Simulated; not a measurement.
## Run report: Si, geometry relaxation

- system: Si (Fd-3m, 2 atoms in the cell)
- method: DFT PBEsol, scalar-relativistic, plane waves, PAW, PAW set soft_1, no spin polarisation

The structure derives from an entry of the Crystallography Open Database. Figures and captions count atoms from 1; the log counts them from 0 in places.

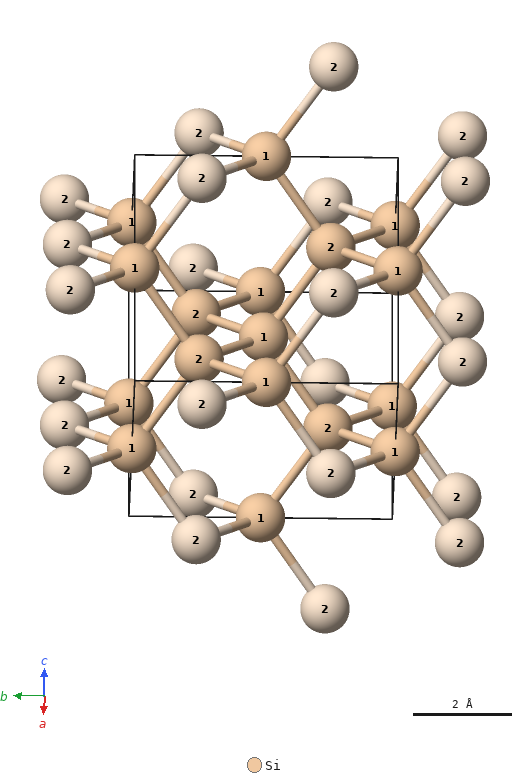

The starting structure (ball-and-stick view of the cell 4 times as large as that of the calculation, set on its symmetry axes, seen at an oblique angle; neighbours outside the cell are drawn fainter; atoms are numbered from 1 in the order of the input). An atom can appear more than once, as a periodic image. Near neighbours in the periodic cell (some may lie outside the picture): Si has 4 Si at 2.35 Å.

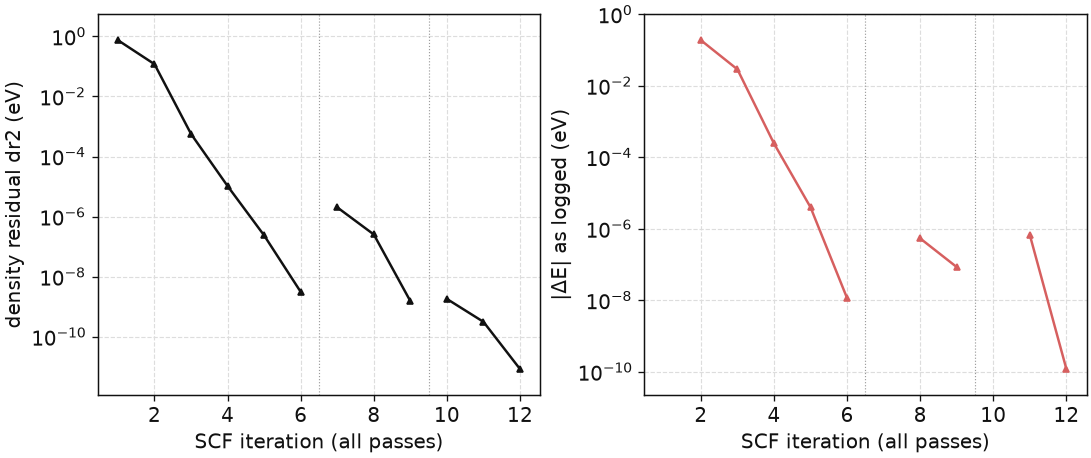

Convergence of the self-consistent field: density residual dr2 and size of the energy change against the SCF iteration. The dotted lines part the SCF passes of the relaxation: geometry steps, rejected trials and re-solves on a re-selected basis. The passes take 6, 3 and 3 iterations.

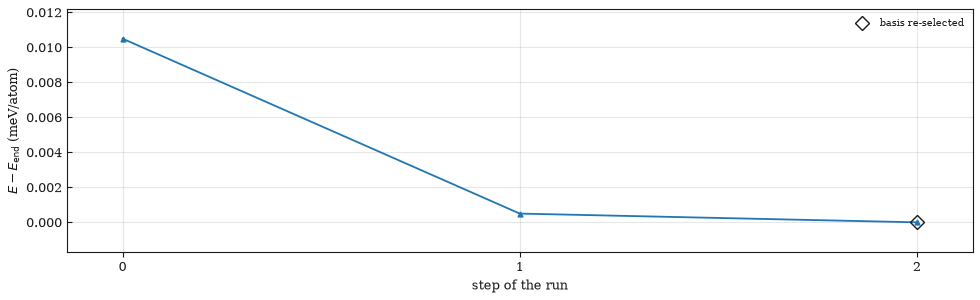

Progress of the relaxation, step by step (the first geometry is step 0 here and step 1 in the log). The energy falls by next to nothing (0.0 meV per atom) in 1 geometry step. All forces vanish by symmetry, so only the cell relaxes. Pressure: 0.13 GPa at the start and 0.03 GPa at the end. No atom moves by more than 0.005 Å relative to the cell. The volume changes by +0.1 %, with a = b = c 5.431 → 5.433 Å (0.0 %). The space group stays Fd-3m (No. 227). A last SCF at the same geometry on a re-selected plane-wave basis shifts the energy by next to nothing (0.0 meV per atom).

These pictures come from the run below.

### Input
```yaml
crystal:
  lattice:
    - [0.0, 2.71547, 2.71547]
    - [2.71547, 0.0, 2.71547]
    - [2.71547, 2.71547, 0.0]
  atoms:
    - { symbol: Si, position: [0.5, 0.5, 0.5] }
    - { symbol: Si, position: [0.75, 0.75, 0.75] }
basis:
  ecutwfc: 420
kpoints:
  mp_grid: { grid: [12, 12, 12] }
hamiltonian:
  xc: pbesol
  pseudopotentials: { kind: paw, paw: { folder: soft_1 } }
scf:
  occupations: { method: gaussian, width: 0.02 }
output:
  forces: true
  stress: true
  eigenvalues: true
relax:
  adjacent_minimum: "off"
  f_tol: 0.005
  max_steps: 80
  cell: { stress_tol: 0.05 }
```

Run as:
```bash
dft run input.yaml --threads 2 --pin off --max-ram 6144MiB --backend cpu --events-out ev --progress --plain --runs-dir out
```

### Log
```
Warning: [file] the record states the generating functional pbe (its physics header spells it `PBE`), which answers neither for hamiltonian.xc's functional nor for the pbesol family's — results may be inconsistent (PPs are generated against a specific XC)
Engine: dft, aarch64-unknown-linux-gnu
Pseudopotentials: kind: paw
Pseudopotential: Si, paw, valence charge 4, recommended cutoff 420 eV (normal), [file]
Functional definition: PBEsol
  exchange = pbesol_x
  correlation = pbesol_c
Crystal: 2 atoms, lattice volume = 40.047 Å³
Basis set: ecut = 420 eV, 749 PW (Γ), exchange–correlation on 54×54×54 points (8 copies of the dense FFT grid, shifted against one another)
Bands: 8, of which v1, the nominal top of the filled ones, is band 4 counted from 1 (3 counted from 0)
Symmetry: 48 space group operations
Space group: Fd-3m (ITA 227), of the structure as read, at distance tolerance 3.4e-5 Å
k-points: 72 of 1728
Non-local potential: Si, projectors of the file, l = 0: 2, l = 1: 2, l = 2: 1
PAW form: soft (Blöchl's): semilocal exchange-correlation on the pseudo side does not see the compensation charge
PAW frozen core: Si, regenerated for the run's functional, and the local potential with it (the file was generated under x = pbe(κ = 0.804, μ = 0.2195149727645171), c = pbe(β = 0.06672455060314922))
PAW one-centre angular grid: Si, 110 points (default); XC on 64 Gauss nodes
Initial density: superposition of atomic densities (chi_scale 0.1, normalization cell)
Initial wavefunctions: pseudopotential atomic-orbital guess
Functional: x = pbesol(κ = 0.804, μ = 0.12345679012345678), c = pbesol(β = 0.046)
SCF iter   1: F=—  HF=-1243.205783 eV  |F-HF|=—  |Δ(HF+E_count)|=         —  Δρ=4.58e-2  dr2=7.48e-1  ethr=3.10e-3  ⟨swp⟩=6.6  Hψ=5559  notcnv=0
preconditioner: auto → none  [insulator: Δε(μ)=0.819 eV  Ē_g=9.563 eV  σ=0.020 eV  W_gap=1.00  n_scr=8 (ndim 8)  ℏωp=16.6 eV  f_vac=0.000  D(μ)=0.00/eV (n_scr^D=0)  ε∞_Penn≈4.0]
SCF iter   2: F=—  HF=-1243.017119 eV  |F-HF|=—  |Δ(HF+E_count)|=   1.89e-1  Δρ=1.97e-2  dr2=1.19e-1  ethr=3.10e-3  ⟨swp⟩=2.1  Hψ=1431  notcnv=0
SCF iter   3: F=—  HF=-1242.988232 eV  |F-HF|=—  |Δ(HF+E_count)|=   2.89e-2  Δρ=1.48e-3  dr2=5.64e-4  ethr=1.49e-3  ⟨swp⟩=2.1  Hψ=753  notcnv=0
SCF iter   4: F=—  HF=-1242.988477 eV  |F-HF|=—  |Δ(HF+E_count)|=   2.44e-4  Δρ=2.16e-4  dr2=1.04e-5  ethr=7.05e-6  ⟨swp⟩=2.1  Hψ=1108  notcnv=0
SCF iter   5: F=—  HF=-1242.988481 eV  |F-HF|=—  |Δ(HF+E_count)|=   4.00e-6  Δρ=2.34e-5  dr2=2.36e-7  ethr=1.30e-7  ⟨swp⟩=2.3  Hψ=816  notcnv=0
SCF iter   6: F=-1242.988481 eV  HF=-1242.988481 eV  |F-HF|=1.60e-10  |Δ(HF+E_count)|=   1.15e-8  Δρ=2.69e-6  dr2=3.11e-9  ethr=1.25e-9  ⟨swp⟩=5.3  Hψ=2835  notcnv=0
SCF 1 converged in 6 iterations: F = -1242.988481 eV  dr2 = 3.11e-9
  greatest PAW one-centre occupation: 0.626 electrons in one spin orbital (limit 2), on the Si atom at site 1 (counted from 0), in its partial waves of l = 0
relax step   1: F+E_penalty+E_count = -1242.98848071 eV  Δ(F+E_penalty+E_count) = +0.000e0 eV  max|allowed force component| = 1.850e-17 eV/Å  Δτ_max = 0.0000 Å  P = +0.131 GPa  Ω = 40.047 Å³  (6 SCF iters, dr2 threshold 1.00e-7 eV, accepted)
Crystal: 2 atoms, lattice volume = 40.089 Å³
Initial density: handed on by an earlier stage of this run
Initial wavefunctions: those handed on with the density
iter 1 solved again at ethr=2.29e-8 eV; its pass at ethr=3.10e-3 eV (dr2=1.84e-6 eV) is discarded
SCF iter   1: F=—  HF=-1242.988501 eV  |F-HF|=—  |Δ(HF+E_count)|=         —  Δρ=6.03e-5  dr2=2.03e-6  ethr=2.29e-8  ⟨swp⟩=2.5  Hψ=5613  notcnv=0
preconditioner: auto → none  [insulator: Δε(μ)=0.464 eV  Ē_g=9.424 eV  σ=0.020 eV  W_gap=1.00  n_scr=8 (ndim 8)  ℏωp=16.6 eV  f_vac=0.000  D(μ)=0.00/eV (n_scr^D=0)  ε∞_Penn≈4.1]
SCF iter   2: F=—  HF=-1242.988501 eV  |F-HF|=—  |Δ(HF+E_count)|=   5.38e-7  Δρ=2.26e-5  dr2=2.54e-7  ethr=2.29e-8  ⟨swp⟩=1.7  Hψ=753  notcnv=0
SCF iter   3: F=-1242.988501 eV  HF=-1242.988501 eV  |F-HF|=2.77e-11  |Δ(HF+E_count)|=   8.50e-8  Δρ=2.28e-6  dr2=1.53e-9  ethr=5.35e-10  ⟨swp⟩=5.8  Hψ=2758  notcnv=0
SCF 2 converged in 3 iterations: F = -1242.988501 eV  dr2 = 1.53e-9
relax step   2: F+E_penalty+E_count = -1242.98850135 eV  Δ(F+E_penalty+E_count) = -2.064e-5 eV  max|allowed force component| = 6.072e-17 eV/Å  Δτ_max = 0.0000 Å  P = +0.031 GPa  Ω = 40.089 Å³  energy of the carried Pulay correction = -7.855e-7 eV  (3 SCF iters, dr2 threshold 4.28e-8 eV, accepted)
Initial wavefunctions: pseudopotential atomic-orbital guess (no wavefunctions were taken with the density)
iter 1 solved again at ethr=1.32e-7 eV; its pass at ethr=3.10e-3 eV (dr2=1.06e-5 eV) is discarded
SCF iter   1: F=—  HF=-1242.988502 eV  |F-HF|=—  |Δ(HF+E_count)|=         —  Δρ=2.52e-6  dr2=1.81e-9  ethr=1.32e-7  ⟨swp⟩=3.2  Hψ=7460  notcnv=0
eigensolver tolerance schedule: the retry pair's looser diagonalisation over-reported the residual by 5834.71 of it (diagonalisation noise at 0.33 of the residual, at the tolerance the schedule requests for it); recorded, not acted on — ethr = c·dr2/N_el stays at c = 1.0e-1
preconditioner: auto → none  [insulator: Δε(μ)=0.465 eV  Ē_g=9.424 eV  σ=0.020 eV  W_gap=1.00  n_scr=8 (ndim 8)  ℏωp=16.6 eV  f_vac=0.000  D(μ)=0.00/eV (n_scr^D=0)  ε∞_Penn≈4.1]
SCF iter   2: F=—  HF=-1242.988502 eV  |F-HF|=—  |Δ(HF+E_count)|=   6.66e-7  Δρ=1.02e-6  dr2=3.13e-10  ethr=2.26e-11  ⟨swp⟩=2.8  Hψ=984  notcnv=0
SCF iter   3: F=-1242.988502 eV  HF=-1242.988502 eV  |F-HF|=3.87e-12  |Δ(HF+E_count)|=  1.19e-10  Δρ=1.81e-7  dr2=8.38e-12  ethr=1.00e-12  ⟨swp⟩=4.9  Hψ=2870  notcnv=0
SCF 3 converged in 3 iterations: F = -1242.988502 eV  dr2 = 8.38e-12
relax step   3: F+E_penalty+E_count = -1242.98850230 eV  Δ(F+E_penalty+E_count) = -9.487e-7 eV  max|allowed force component| = 1.446e-17 eV/Å  Δτ_max = 0.0000 Å  P = +0.031 GPa  Ω = 40.089 Å³  stress off target by 3.12e-2 GPa  SCF on the basis re-selected at this cell (its energy is not comparable with the rows above)  (3 SCF iters)
basis re-selected at this cell: Δ(F+E_penalty+E_count) = -9.487e-7 eV, ΔP = -0.000 GPa vs the last step (what re-selecting the basis moved, of the pressure what is left beyond the Pulay correction that the steps carried, after the strain that the cell walked since its last selection, with what the two solves' SCF thresholds leave and, on support functions, any second-order correction that the steps lacked; it is no measure of the basis error at this ecutwfc). This SCF's stress stands 3.12e-2 GPa from its target on what of the cell is left free (relax.cell.stress_tol is 5.00e-2 GPa) and its largest allowed force component is 1.45e-17 eV/Å (relax.f_tol is 5.00e-3 eV/Å): within both
SCF converged after 3 iterations
Free energy (F): -1242.988502 eV
Harris-Foulkes:  -1242.988502 eV  (|F-HF|=3.87e-12)
Internal energy: -1242.988502 eV  (E = F + TS)
E sigma→0 (E₀):  -1242.988502 eV
Fermi energy:    6.391772 eV
--- Per-component energies (eV) ---
  E_band       = 8.605633
  E_kinetic    = 80.990407
  E_local      = -48.861288  (includes V_loc(G=0)·N_el)
  E_nonlocal   = 45.848425
  E_hartree    = 14.648542
  E_xc         = -111.725201
  E_vxc        = -95.468519  (∫ρ·V_xc dr)
  E_paw        = -995.511378  (= ΣΔE_a)
  E_vpaw       = -3.200551  (= ΣTr[D̂ρ^β])
  E_aug_tail   = 0.000075  (compensation charges beyond the density's cutoff)
  E_ewald      = -228.441205
  E_core_change = 0.063121  (= ΣΔE_core)
  E_smearing   = -0.000000  (= −TS)
  E_closure    = 0.000000  (closes the sum)
  Σ components = -1242.988502   (vs F -1242.988502, Δ=0.00e0)
--- Forces (eV/Å), atoms counted from 1 ---
  atom   1  Si     0.00000000     0.00000000    -0.00000000
  atom   2  Si     0.00000000     0.00000000     0.00000000
  max |Σ_I F_I| component: 1.11e-16 eV/Å
--- Stress (GPa, compression-positive) ---
        0.031227      -0.000000      -0.000000
       -0.000000       0.031227       0.000000
       -0.000000       0.000000       0.031227
  P = ⅓ Tr σ = 0.0312 GPa (0.312 kbar)
--- Band table (eV; the first three rows and the last of 72) ---
  k-point 0: bands = ["-5.8223", "6.1597", "6.1597", "6.1597", "8.6792", "8.6792", "8.6792", "9.4570"]
  k-point 1: bands = ["-5.7311", "5.2914", "6.0142", "6.0142", "8.7144", "8.8923", "8.8923", "10.1264"]
  k-point 2: bands = ["-5.4603", "3.7610", "5.7052", "5.7052", "8.4446", "9.3293", "9.3293", "11.5444"]
  k-point 71: bands = ["-1.4988", "-1.4988", "2.2588", "2.2588", "10.3370", "10.3370", "11.1002", "11.1002"]
--- Relaxed structure (2 steps of the walk, 2 accepted, 1 SCFs on fresh bases) ---
  F+E_penalty+E_count = -1242.98850230 eV   max|allowed force component| = 1.446e-17 eV/Å   (the final SCF, on the basis selected at the relaxed cell)
  cell:  # Å, volume = 40.0889 Å³
    - [-8.916901057567283e-35, 2.7164270032375475, 2.7164270032375475]
    - [2.7164270032375475, 5.095372032895589e-35, 2.7164270032375475]
    - [2.7164270032375475, 2.7164270032375475, -6.369215041119487e-35]
  atoms:
    - { symbol: Si, position: [0.5, 0.5, 0.5] }
    - { symbol: Si, position: [0.75, 0.75, 0.75] }
```

### Trajectory as extended XYZ (Å, eV, eV/Å), 3 frames, from step=1 to step=3
```
2
Lattice="0.0000 2.7155 2.7155 2.7155 0.0000 2.7155 2.7155 2.7155 0.0000" Properties=species:S:1:pos:R:3:forces:R:3 step=1 energy=-1242.98848 pressure_GPa=0.13
Si    2.7155    2.7155    2.7155    0.0000   0.0000   0.0000
Si    4.0732    4.0732    4.0732    0.0000   0.0000   0.0000
2
Lattice="0.0000 2.7164 2.7164 2.7164 0.0000 2.7164 2.7164 2.7164 0.0000" Properties=species:S:1:pos:R:3:forces:R:3 step=2 energy=-1242.98850 pressure_GPa=0.03
Si    2.7164    2.7164    2.7164    0.0000   0.0000   0.0000
Si    4.0746    4.0746    4.0746    0.0000   0.0000   0.0000
2
Lattice="0.0000 2.7164 2.7164 2.7164 0.0000 2.7164 2.7164 2.7164 0.0000" Properties=species:S:1:pos:R:3:forces:R:3 step=3 energy=-1242.98850 pressure_GPa=0.03
Si    2.7164    2.7164    2.7164    0.0000   0.0000   0.0000
Si    4.0746    4.0746    4.0746    0.0000   0.0000   0.0000
```

### Results in brief

- outcome: converged
- space group (tolerance 0.01 Å): Fd-3m (227)
- electrons treated: 8
- free energy: −1242.9885 eV
- Fermi energy: 6.392 eV
- gap on the k-point mesh: 0.46 eV
- pressure: 0.03 GPa
- final volume: 40.09 Å³
- largest force (length of the vector) at the end: under 0.001 eV/Å
- final cell: a = 3.842 Å, b = 3.842 Å, c = 3.842 Å, α = 60.00°, β = 60.00°, γ = 60.00°
- hardware: 2 threads of Arm Neoverse N1, 98 GiB of memory available, shared host
- wall time: 5 s (CPU time 9.2 s)
- peak memory: 0.29 GiB

### Remarks

The program warns: the PAW datasets were made with another functional.
